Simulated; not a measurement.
# AlRh: vibrational heat capacity

AlRh (space group Pm3̄m, No. 221), a = 2.972 Å. The phonons behind the curve were computed with PBEsol by linear response on a 4 × 4 × 4 mesh of wavevectors (a plane-wave cutoff of 420 eV and 12 × 12 × 12 k-points), at the computed lattice constants.

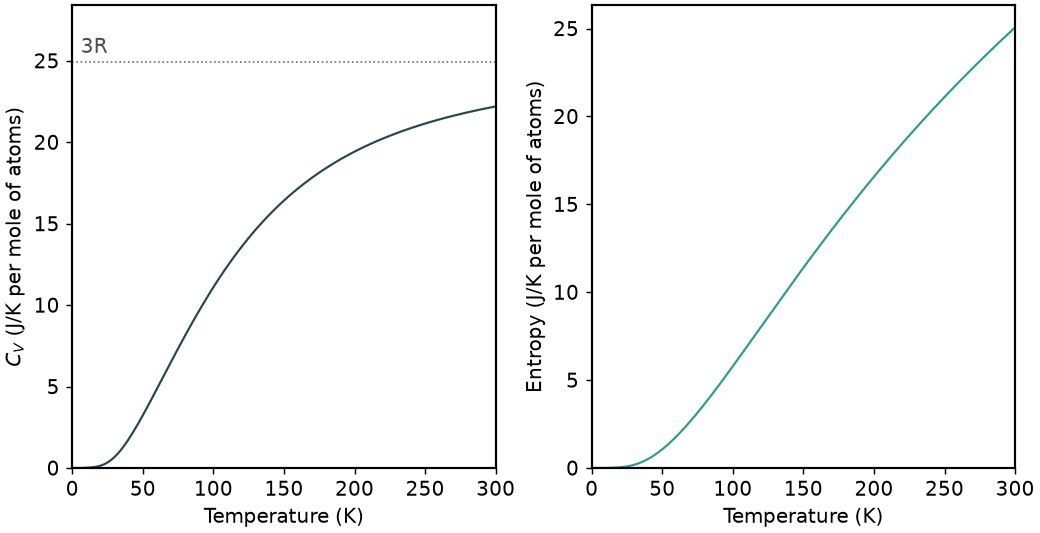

At 300 K the heat capacity is 22.2 J/K per mole of atoms, 89 % of the classical 3R = 24.9. It passes half of the classical value at 111 K. The highest phonon frequency is 413 cm⁻¹, which corresponds to 595 K: far below that temperature the stiffest modes are hardly excited. The vibrational entropy at 300 K is 25.0 J/K per mole of atoms. All of this is harmonic, at constant volume.

Whether AlRh takes this structure at room conditions isn't tested here.

The run (DFPT phonons, PBEsol, AlRh, 2 atoms, k-mesh 12×12×12, cutoff 420 eV, q-mesh 4×4×4) took 1.8 min on 4 threads of Arm Neoverse V2, shared host.
